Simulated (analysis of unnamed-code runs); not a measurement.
# Levels of N_O in a monolayer of B₂S₂O₉

N on an O site (N_O) in a single layer of B₂S₂O₉, cut from the C2 crystal, in a cell of 78 atoms before the defect (PBEsol). Dots mark filled levels, one electron each.

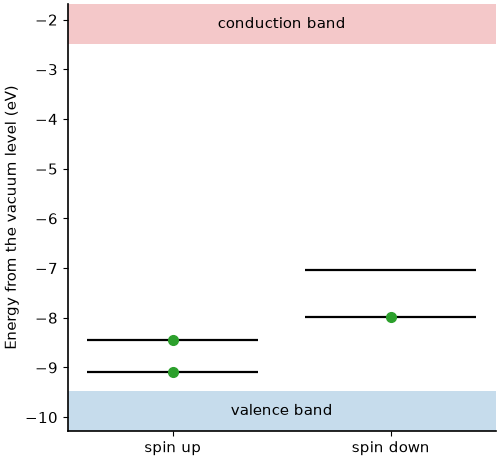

The host's gap runs from 9.47 to 2.49 eV below the vacuum, so it is 6.99 eV wide. PBEsol makes the gap too small as a rule. More than 0.15 eV from its edges the defect has three filled levels, 0.38 eV (spin up), 1.02 eV (spin up) and 1.48 eV (spin down) above the valence edge, and one empty one, 2.43 eV (spin down) above the valence edge. With a total moment of 1 μB the two spins have different levels. The neutral defect costs 5.22 eV if O and N are exchanged with the pure elements, which is one end of the range of conditions. Only a total moment of 1 μB was run, so a state with another moment may lie lower. The layer was cut from the bulk crystal; whether it can stand alone isn't tested. These are one-particle levels of the neutral defect at the zone centre; they show where charge could go, not at which Fermi level the charge changes.

Unless a measurement is named, the values are calculated.

Measured cost of this study's runs, whether or not they are used above (cutoff 420 eV), all on 4 threads of Arm Neoverse V1, shared host:

| run | level | formula | atoms | charge | k-mesh | wall time |
| --- | --- | --- | --- | --- | --- | --- |
| cell relaxation | PBEsol | B2S2O9 | 13 | 0 | 9×9×1 | 2.9 min |
| SCF | PBEsol | B2S2O9 | 78 | 0 | 2×1×1 | 21 s |
| relaxation of atoms | PBEsol | B2S2O9 | 78 | 0 | 2×1×1 | 1.7 min |
| SCF and bands | PBEsol | B2S2O9 | 13 | 0 | 4×3×1 | 44 s |
| relaxation of atoms | PBEsol, spin-polarised | B12S12NO53 | 78 | 0 | 2×1×1 | 11 min |
| relaxation of atoms | PBEsol | B12S12NO53 | 78 | -1 | 2×1×1 | 3.7 min |
| SCF and DOS | PBEsol, spin-polarised | B12S12NO53 | 78 | 0 | 2×1×1 | 4.7 min |
